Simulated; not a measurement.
# AgGe3Ir: one candidate of a structure search, part 2 of 2

Aim: relax a trial structure of AgGe3Ir and see where it ends.

DFT PBE, scalar-relativistic, plane waves, PAW. Earlier steps stand in the parts before.

### Step 4. Spin check on a coarse mesh

input.yaml reads:

```yaml
crystal:
  lattice:
    - [4.8339409682, 0.0, 0.0]
    - [0.0, 4.8339409682, 0.0]
    - [0.0, 0.0, 4.8339409682]
  atoms:
    - { symbol: Ag, position: [0.0, 0.0, 0.0] }
    - { symbol: Ge, position: [0.0, 0.5, 0.0] }
    - { symbol: Ge, position: [0.0, 0.0, 0.5] }
    - { symbol: Ge, position: [0.5, 0.0, 0.0] }
    - { symbol: Ir, position: [0.5, 0.5, 0.5], spin: 1.0 }
basis:
  ecutwfc: 420
kpoints:
  mp_grid: { grid: [4, 4, 4] }
hamiltonian:
  xc: pbe
scf:
  occupations: { method: gaussian, width: 0.1 }
  lower_state_search: "off"
output:
  forces: true
  stress: true
  eigenvalues: true
  populations: true
magnetization:
  spin_polarized: true
```

Launch:

```bash
$ dft run input.yaml --threads 1 --pin off --max-ram 2048MiB --backend cpu --events-out ev --progress --plain --runs-dir out
```

Output, shortened:

```text
[...]
SCF converged after 26 iterations
Magnetization: -0.0012 μB (38.9994 up, 39.0006 down)
Absolute magnetization: 0.0012 μB (∫|ρ↑−ρ↓|, with the PAW one-centre terms)
Spin contamination: 0.0000 ħ² per cell (⟨S²⟩ above its minimum at these occupations)
Per-site moments (μB) at R_I (Å): [(-1.584755988835612e-5, 0.9970003246912501), (-2.312776248417809e-5, 0.9970003246912501), (-2.3127762484517867e-5, 0.9970003246912501), (-2.312776248431755e-5, 0.9970003246912501), (-0.0010048263235821475, 1.409971380868745)]
Free energy (F): -32404.385768 eV
[...]
E sigma→0 (E₀):  -32404.366554 eV
Entropy (-TS):   -0.038429 eV (-7.686 meV/atom)
Fermi energy:    10.108542 eV
[...]
--- Forces (eV/Å), atoms counted from 1 ---
  atom   1  Ag    -0.00000000    -0.00000000    -0.00000000
  atom   2  Ge     0.00000000    -0.00000000    -0.00000000
  atom   3  Ge     0.00000000     0.00000000    -0.00000000
  atom   4  Ge     0.00000000    -0.00000000     0.00000000
  atom   5  Ir     0.00000000    -0.00000000    -0.00000000
[...]
--- Stress (GPa, compression-positive) ---
        0.025497       0.000000       0.000000
        0.000000       0.025497       0.000000
        0.000000       0.000000       0.025497
  P = ⅓ Tr σ = 0.0255 GPa (0.255 kbar)
--- Band table (eV; the first three rows and the last of 20) ---
[...]
--- Löwdin populations: 5 sites ---
  site symbol       q [e]    m [muB]
     0     Ag     18.1840    -0.0000
     1     Ge     14.1914    -0.0000
     2     Ge     14.1914    -0.0000
     3     Ge     14.1914    -0.0000
     4     Ir     16.9945    -0.0010
  spilling = 0.003171 (of n_electrons = 78.000000)
```

Wall time 23 s (1 thread of Arm Neoverse V1, shared host); peak memory 0.43 GiB.

Site by site:

| atom | Löwdin electrons |
| --- | --- |
| Ag1 | 18.18 |
| Ge2 | 14.19 |
| Ge3 | 14.19 |
| Ge4 | 14.19 |
| Ir5 | 16.99 |

The Löwdin counts miss 0.25 of the 78 electrons, which the atomic orbitals do not span, so they are no charges.

The same cell is solved with trial moments on Ir. The largest site moment that stays is 0.00 μB and the cell's total 0.00 μB. The workflow keeps spin only above 0.25 μB on a site, so the next run goes without spin.

### Step 5. Full relaxation

The end of the coarse run is made exact in the group found at a tolerance of 0.06 Å and reduced to its primitive cell.

input.yaml reads:

```yaml
crystal:
  lattice:
    - [4.8339409682, 0.0, 0.0]
    - [0.0, 4.8339409682, 0.0]
    - [0.0, 0.0, 4.8339409682]
  atoms:
    - { symbol: Ag, position: [0.0, 0.0, 0.0] }
    - { symbol: Ge, position: [0.0, 0.5, 0.0] }
    - { symbol: Ge, position: [0.0, 0.0, 0.5] }
    - { symbol: Ge, position: [0.5, 0.0, 0.0] }
    - { symbol: Ir, position: [0.5, 0.5, 0.5] }
basis:
  ecutwfc: 420
kpoints:
  mp_grid: { grid: [8, 8, 8] }
hamiltonian:
  xc: pbe
scf:
  occupations: { method: gaussian, width: 0.1 }
output:
  forces: true
  stress: true
  eigenvalues: true
  write_density: true
  write_potential: true
  elf: true
  volumetric_format: npy
relax:
  adjacent_minimum: "off"
  f_tol: 0.01
  max_steps: 80
  cell: { stress_tol: 0.05 }
```

Launch:

```bash
$ dft run input.yaml --threads 1 --pin off --max-ram 2048MiB --backend cpu --events-out ev --progress --plain --runs-dir out
```

Output, shortened:

```text
Warning: RAYON_NUM_THREADS=1 ignored (pool sized by the plan → 1); use --threads N
[...]
[... 5 set-up lines as earlier in the session ...]
[...]
Crystal: 5 atoms, lattice volume = 112.955 Å³
Basis set: ecut = 420 eV, 2205 PW (Γ), exchange–correlation on 72×72×72 points (8 copies of the dense FFT grid, shifted against one another)
Bands: 47, of which v1, the nominal top of the filled ones, is band 39 counted from 1 (38 counted from 0)
[... 1 set-up line as earlier in the session ...]
Space group: Pm-3m (ITA 221), of the structure as read, at distance tolerance 4.8e-5 Å
k-points: 35 of 512
[...]
        0.000000      -0.026193      -0.000000
        0.000000       0.000000      -0.026193
  P = ⅓ Tr σ = -0.0262 GPa (-0.262 kbar)
--- Band table (eV; the first three rows and the last of 35) ---
[...]
--- Relaxed structure (2 steps of the walk, 2 accepted, 1 SCFs on fresh bases) ---
  F+E_penalty+E_count = -32404.39631122 eV   max|allowed force component| = 5.732e-29 eV/Å   (the final SCF, on the basis selected at the relaxed cell)
  cell:  # Å, volume = 112.2890 Å³
    - [4.824426359658815, 1.6049416203226964e-34, 0.0]
    - [9.62964972193618e-35, 4.824426359658815, 0.0]
    - [0.0, 0.0, 4.824426359658815]
  atoms:
    - { symbol: Ag, position: [-1.5355700540870477e-36, 2.723561751336825e-37, 1.4525662673796399e-37] }
    - { symbol: Ge, position: [-6.0177745362870765e-37, 0.49999999999999994, -1.0375473338425996e-38] }
    - { symbol: Ge, position: [2.2826041344537206e-37, -3.2423354182581246e-37, 0.49999999999999994] }
    - { symbol: Ge, position: [0.49999999999999994, 2.4641749178761806e-37, 4.1501893353703994e-38] }
    - { symbol: Ir, position: [0.49999999999999994, 0.49999999999999994, 0.49999999999999994] }
```

Run time: 38 s. Hardware: 1 thread of Arm Neoverse V1, shared host; peak memory 0.48 GiB.

The steps of the relaxation:

```csv
step,E - E(step 1) (eV/cell),largest force component (eV/Å),pressure (GPa),volume (Å³)
1,0.0000,0.0000,-0.43,112.95
2,-0.0011,0.0000,-0.03,112.29
3,-0.0010,0.0000,-0.03,112.29
```

Step 1 is the start. Step 3 repeats the geometry before it on a plane-wave basis chosen anew for that cell, so its energy need not be comparable with the rows above.

|  | before | after | change |
| --- | --- | --- | --- |
| a (Å) | 4.834 | 4.824 | -0.2 % |
| b (Å) | 4.834 | 4.824 | -0.2 % |
| c (Å) | 4.834 | 4.824 | -0.2 % |
| volume (Å³/atom) | 22.59 | 22.46 | -0.6 % |
| shortest distance (Å) | 2.417 | 2.412 | -0.2 % |
| space group (0.01 Å) | Pm-3m | Pm-3m | same |

The run keeps the 48 symmetry operations of the start, so it could not have lowered the symmetry.

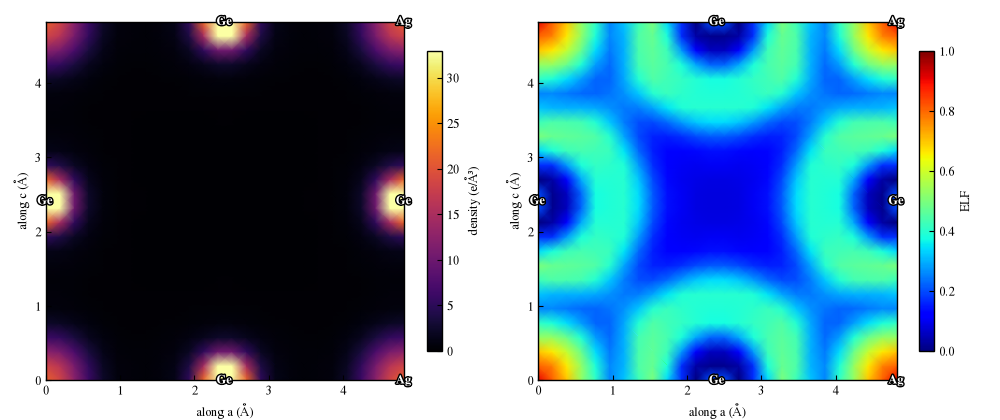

Density (left) and ELF (right) in a lattice plane of the grid's cell (edges 4.82 and 4.82 Å, at 0.000 of the third edge), which holds Ag and Ge. Only atoms in the plane are labelled; the density scale stops at 32.94 e/Å³. Both are smooth fields of the valence electrons: close to the nuclei they are not physical.

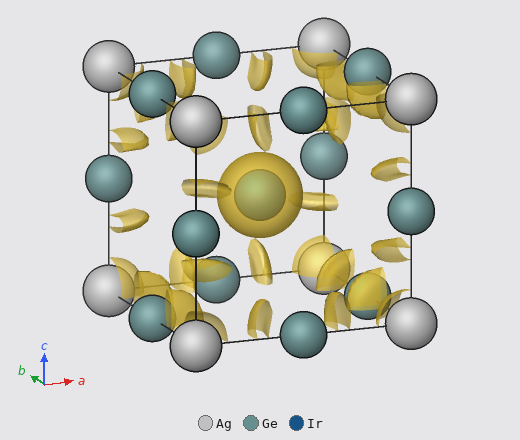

Surface of ELF = 0.44, drawn in one cell.

Maxima of ELF outside the ion cores: 0.50 on the Ge–Ag line, 0.9 Å from Ge.

### Step 6. The same system, input altered

input.yaml reads:

```yaml
crystal:
  lattice:
    - [4.8244263597, 0.0, 0.0]
    - [0.0, 4.8244263597, 0.0]
    - [0.0, 0.0, 4.8244263597]
  atoms:
    - { symbol: Ag, position: [0.0, 0.0, 0.0] }
    - { symbol: Ge, position: [0.0, 0.5, 0.0] }
    - { symbol: Ge, position: [0.0, 0.0, 0.5] }
    - { symbol: Ge, position: [0.5, 0.0, 0.0] }
    - { symbol: Ir, position: [0.5, 0.5, 0.5] }
basis:
  ecutwfc: 420
kpoints:
  mp_grid: { grid: [8, 8, 8] }
hamiltonian:
  xc: pbe
scf:
  max_iter: 75
output:
  forces: true
  eigenvalues: true
  stress: true
```

Launch:

```bash
$ dft run input.yaml --threads 1 --pin off --max-ram 2048MiB --backend cpu --events-out ev --progress --plain --runs-dir out
```

Output:

```text
Error: YAML parse error: `scf.occupations.method` is required: fixed only where the cell keeps a band gap throughout the run, explicit beside scf.occupations.values (under evaluate: without them), else a smearing such as fermi_dirac (scf.occupations.width is optional; its entry in the input reference gives the default)
```

It took 0.02 s on 1 thread of Arm Neoverse V1, shared host; peak memory 0.022 GiB.

### Step 7. Reading the log

Nothing was computed: the input was turned down at the start. Its message: «`scf.occupations.method` is required: fixed only where the cell keeps a band gap throughout the run, explicit beside scf.occupations.values (under evaluate: without them) ...»

Look at the input: scf.occupations.method is missing; scf.occupations.width is missing. A required setting is missing, and the program won't guess it.

What to do: set scf.occupations.method to gaussian and scf.occupations.width to 0.1.

### Step 8. Outcome

The summary covers parts 1 to 2. Changes of volume or cell count from the first structure of part 1.

| quantity | value |
| --- | --- |
| symmetry at the end (tolerance 0.05 Å) | space group Pm-3m (No. 221) |
| conventional cell | a = 4.824 Å, b = 4.824 Å, c = 4.824 Å, α = 90.00°, β = 90.00°, γ = 90.00° |
| volume | 22.46 Å³/atom |
| energy over the elements | +1.28 eV/atom |
| gap on the mesh | none (metal) |

The space group Pm-3m (No. 221) is kept, and the volume per atom grows by 50.0 % from the first guess. With a positive formation energy it can't be a ground state. No finished test with a distortion of lower symmetry is shown, so the end may be a saddle point. The runs treat Ir without spin-orbit coupling. Other magnetic orders were not searched.
